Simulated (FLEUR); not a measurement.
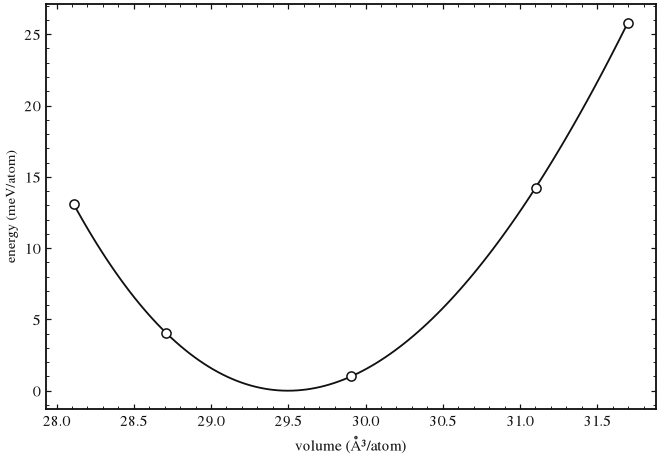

The plot gives the computed energy against volume for Sb, space group P2_1/m (No. 11).

Cell as given: a = 3.122 Å, b = 4.348 Å, c = 4.406 Å, α = 90.00°, β = 90.51°, γ = 90.00°; 2 atoms.

How it was computed, with FLEUR MaX-R8.1 (later development tree): all-electron LAPW DFT, no spin polarisation; energies at scaled volumes of the given cell, shape and fractions fixed, counted from the fit's minimum, third-order Birch-Murnaghan fit. Level: r2SCAN.

- k mesh: 9×6×6
- occupations: Fermi–Dirac
- smearing width: 0.05 eV
- potentials: all electron
- program settings: basis FLAPW, kmax 4.1 1/bohr

> How stiff is the solid, and where is its volume at rest?

A third-order Birch–Murnaghan fit gives V0 = 29.50 Å³/atom, B0 = 58.3 GPa and B′ = 5.1.

Keep in mind: shape and atomic fractions are frozen while scaling, which makes layered, chain and framework solids too stiff.
